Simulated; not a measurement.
Single-point calculation of TiAl

TiAl (6 atoms in the cell), computed with DFT PBE, scalar-relativistic, plane waves, PAW, no spin polarisation.

The structure derives from an entry of the Crystallography Open Database. It belongs to a series of runs on one base structure; here: the reference on a denser mesh. Figures and captions count atoms from 1; the log counts them from 0 in places.

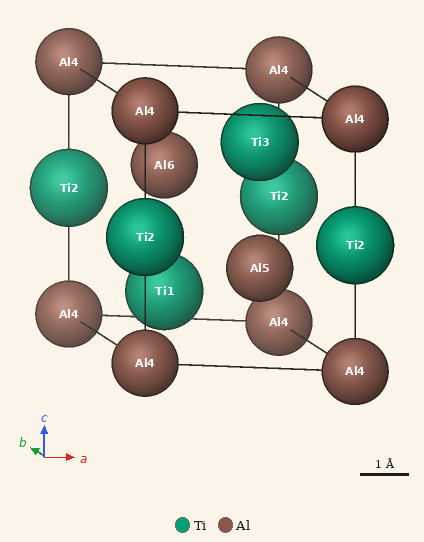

Fig. 1: The structure as given in the input (spheres-only view of the cell of the calculation, seen slightly off an axis; atoms are numbered from 1 in the order of the input).

Input:
```yaml
crystal:
  lattice:
    - [4.5061138822, 0.0, 0.0]
    - [-2.2530569411, 3.9024090943, 0.0]
    - [0.0, 0.0, 5.5188398671]
  atoms:
    - { symbol: Ti, position: [0.3333333333, 0.6666666667, 0.1666666667] }
    - { symbol: Ti, position: [1.0, 1.0, 0.5] }
    - { symbol: Ti, position: [0.6666666667, 0.3333333333, 0.8333333333] }
    - { symbol: Al, position: [0.0, 0.0, 0.0] }
    - { symbol: Al, position: [0.6666666667, 0.3333333333, 0.3333333333] }
    - { symbol: Al, position: [0.3333333333, 0.6666666667, 0.6666666667] }
basis:
  ecutwfc: 420
kpoints:
  mp_grid: { grid: [21, 21, 12] }
hamiltonian:
  xc: pbe
scf:
  occupations: { method: gaussian, width: 0.1 }
output:
  forces: true
  stress: true
  eigenvalues: true
```

Command:
```bash
dft run input.yaml --threads 2 --pin off --max-ram 5120MiB --backend cpu --events-out ev --progress --plain --runs-dir out
```

What the program printed:
```
Engine: dft, x86_64-unknown-linux-gnu
Pseudopotentials: kind: paw
Pseudopotential: Ti, paw, valence charge 12, recommended cutoff 420 eV (normal), Ti.paw
Pseudopotential: Al, paw, valence charge 3, recommended cutoff 420 eV (normal), Al.paw
Functional definition: PBE
  parameter kappa = 0.804
  parameter beta = 0.06672455060314922
  exchange = pbe_x(kappa = kappa, mu = beta*pi^2/3)
  correlation = pbe_c(beta = beta)
Crystal: 6 atoms, lattice volume = 97.047 Å³
Basis set: ecut = 420 eV, 1873 PW (Γ), exchange–correlation on 64×64×80 points (8 copies of the dense FFT grid, shifted against one another)
Bands: 29, of which v1, the nominal top of the filled ones, is band 23 counted from 1 (22 counted from 0)
Symmetry: 36 space group operations
Space group: Pm-3m (ITA 221), of the structure as read, at distance tolerance 4.6e-5 Å
k-points: 521 of 5292
Non-local potential: Ti, projectors of the file, l = 0: 3, l = 1: 2, l = 2: 3, l = 3: 1
Non-local potential: Al, projectors of the file, l = 0: 2, l = 1: 2, l = 2: 1
PAW form: soft (Blöchl's): semilocal exchange-correlation on the pseudo side does not see the compensation charge
PAW one-centre angular grid: Ti, 590 points (default); XC on 64 Gauss nodes
PAW one-centre angular grid: Al, 110 points (default); XC on 64 Gauss nodes
Initial density: superposition of atomic densities (neutral atoms: chi_scale 0, normalization atom), corrected by the library's trained network
Initial wavefunctions: pseudopotential atomic-orbital guess
Functional: x = pbe(κ = 0.804, μ = 0.2195149727645171), c = pbe(β = 0.06672455060314922)
SCF iter   1: F=—  HF=-9113.127722 eV  |F-HF|=—  |Δ(HF+E_count)|=         —  Δρ=7.23e-3  dr2=6.80e-2  ethr=1.77e-3  ⟨swp⟩=5.6  Hψ=64607  notcnv=0
preconditioner: auto → Kerker (q_TF=auto, 2.400 Å⁻¹)  [metal: Δε(μ)=0.000 eV  Ē_g=3.755 eV  σ=0.100 eV  W_gap=0.00  n_scr=22 (ndim 8)  ℏωp=17.3 eV  f_vac=0.000  D(μ)=7.58/eV (n_scr^D=84)]
SCF iter   2: F=—  HF=-9113.114602 eV  |F-HF|=—  |Δ(HF+E_count)|=   1.31e-2  Δρ=2.58e-3  dr2=7.12e-3  ethr=1.51e-4  ⟨swp⟩=2.0  Hψ=24340  notcnv=0  defer=293
SCF iter   3: F=—  HF=-9113.113193 eV  |F-HF|=—  |Δ(HF+E_count)|=   1.41e-3  Δρ=9.93e-4  dr2=1.13e-3  ethr=1.58e-5  ⟨swp⟩=2.0  Hψ=18220  notcnv=0  defer=293
SCF iter   4: F=—  HF=-9113.112910 eV  |F-HF|=—  |Δ(HF+E_count)|=   2.83e-4  Δρ=2.18e-4  dr2=4.53e-5  ethr=2.52e-6  ⟨swp⟩=2.0  Hψ=20341  notcnv=0  defer=293
SCF iter   5: F=—  HF=-9113.112881 eV  |F-HF|=—  |Δ(HF+E_count)|=   2.95e-5  Δρ=4.05e-5  dr2=1.53e-6  ethr=1.01e-7  ⟨swp⟩=2.0  Hψ=20618  notcnv=0  defer=295
SCF iter   6: F=-9113.112881 eV  HF=-9113.112881 eV  |F-HF|=3.72e-9  |Δ(HF+E_count)|=   2.27e-7  Δρ=6.11e-6  dr2=2.25e-8  ethr=2.22e-10  ⟨swp⟩=5.4  Hψ=61606  notcnv=0
SCF 1 converged in 6 iterations: F = -9113.112881 eV  dr2 = 2.25e-8
  greatest PAW one-centre occupation: 0.999 electrons in one spin orbital (limit 2), on the Ti atom at site 2 (counted from 0), in its partial waves of l = 0
```

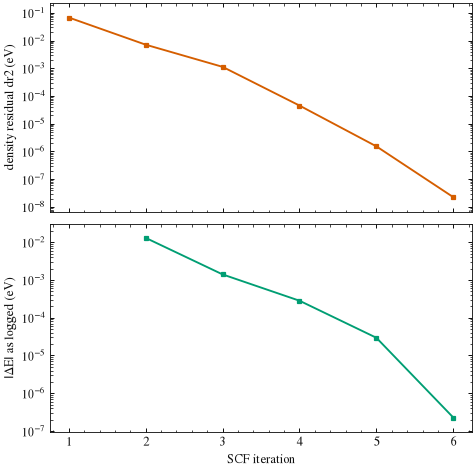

Fig. 2: Convergence of the self-consistent field: density residual dr2 and size of the energy change against the SCF iteration. The residual falls at every step.

```
SCF converged after 6 iterations
Free energy (F): -9113.112881 eV
Harris-Foulkes:  -9113.112881 eV  (|F-HF|=3.72e-9)
Internal energy: -9113.075134 eV  (E = F + TS)
E sigma→0 (E₀):  -9113.094007 eV
Entropy (-TS):   -0.037746 eV (-6.291 meV/atom)
Fermi energy:    11.370111 eV
--- Per-component energies (eV) ---
  E_band       = -491.334071
  E_kinetic    = 888.922636
  E_local      = -3074.278862  (includes V_loc(G=0)·N_el)
  E_nonlocal   = 57.810024
  E_hartree    = 1308.367201
  E_xc         = -413.049823
  E_vxc        = -454.593719  (∫ρ·V_xc dr)
  E_paw        = -4546.698075  (= ΣΔE_a)
  E_vpaw       = -525.929909  (= ΣTr[D̂ρ^β])
  E_aug_tail   = 0.000369  (compensation charges beyond the density's cutoff)
  E_ewald      = -3334.148604
  E_smearing   = -0.037746  (= −TS)
  E_closure    = 0.000000  (closes the sum)
  Σ components = -9113.112881   (vs F -9113.112881, Δ=0.00e0)
--- Forces (eV/Å), atoms counted from 1 ---
  atom   1  Ti     0.00000000     0.00000000     0.00000000
  atom   2  Ti    -0.00000000    -0.00000000     0.00000000
  atom   3  Ti    -0.00000000     0.00000000    -0.00000000
  atom   4  Al     0.00000000     0.00000000     0.00000000
  atom   5  Al    -0.00000000    -0.00000000    -0.00000000
  atom   6  Al    -0.00000000     0.00000000     0.00000000
  max |Σ_I F_I| component: 7.16e-25 eV/Å
--- Stress (GPa, compression-positive) ---
        0.003096      -0.000000      -0.000000
        0.000000       0.003096      -0.000000
        0.000000      -0.000000       0.008061
  P = ⅓ Tr σ = 0.0048 GPa (0.048 kbar)
--- Band table (eV; the first three rows and the last of 521) ---
  k-point 0: bands = ["-45.5202", "-45.4886", "-45.4886", "-21.8279", "-21.8279", "-21.8237", "-21.8237", "-21.8237", "-21.8237", "-21.7302", "-21.7302", "-21.7302", "2.1195", "6.2826", "6.2826", "9.0152", "9.0152", "9.0152", "9.0152", "9.9360", "9.9360", "11.5633", "11.5633", "12.2110", "12.2110", "12.2110", "12.2110", "13.1565", "13.1566"]
  k-point 1: bands = ["-45.5199", "-45.4919", "-45.4857", "-21.8354", "-21.8322", "-21.8322", "-21.8193", "-21.8142", "-21.8142", "-21.7315", "-21.7312", "-21.7312", "2.1563", "5.7819", "6.7605", "8.8139", "8.8139", "9.2271", "9.2271", "9.9359", "9.9359", "11.3053", "11.9427", "12.0277", "12.0277", "12.4511", "12.4511", "13.0866", "13.1245"]
  k-point 2: bands = ["-45.5189", "-45.4954", "-45.4831", "-21.8417", "-21.8395", "-21.8395", "-21.8098", "-21.8039", "-21.8039", "-21.7350", "-21.7341", "-21.7341", "2.2661", "5.2696", "7.2069", "8.6357", "8.6357", "9.4331", "9.4331", "9.9353", "9.9353", "11.1716", "11.9127", "11.9127", "12.4233", "12.7383", "12.7383", "12.8930", "13.0304"]
  k-point 520: bands = ["-45.4989", "-45.4989", "-45.4989", "-21.8854", "-21.8854", "-21.8854", "-21.7526", "-21.7526", "-21.7526", "-21.7501", "-21.7501", "-21.7501", "5.7483", "5.7483", "5.7483", "7.0604", "7.0604", "7.0604", "10.4023", "10.4023", "10.4023", "11.1483", "11.1483", "11.1483", "11.9418", "11.9418", "11.9418", "12.4963", "12.4963"]
```

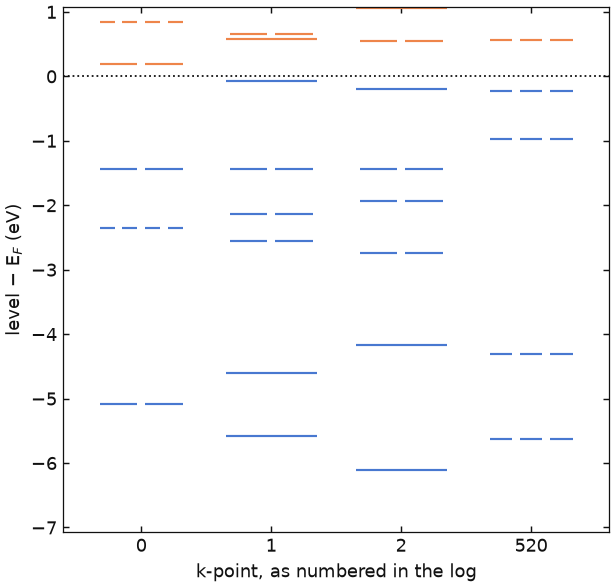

Fig. 3: Kohn–Sham levels near the Fermi level (dotted) at the few k-points that the log prints; levels within 0.02 eV of each other stand side by side. The system is metallic on the full mesh.

Results in brief:

| quantity | value |
| --- | --- |
| outcome | converged |
| space group (tolerance 0.01 Å) | Pm-3m (221) |
| electrons treated | 45 |
| free energy | −9113.1129 eV |
| Fermi energy | 11.370 eV |
| gap on the k-point mesh | none (metallic) |
| pressure | 0.00 GPa |
| largest force (length of the vector) | under 0.001 eV/Å |
| hardware | 2 threads of Intel Xeon (Sapphire Rapids), 32 GiB of memory available, shared host |
| wall time | 24 s (CPU time 47 s) |
| peak memory | 1.2 GiB |
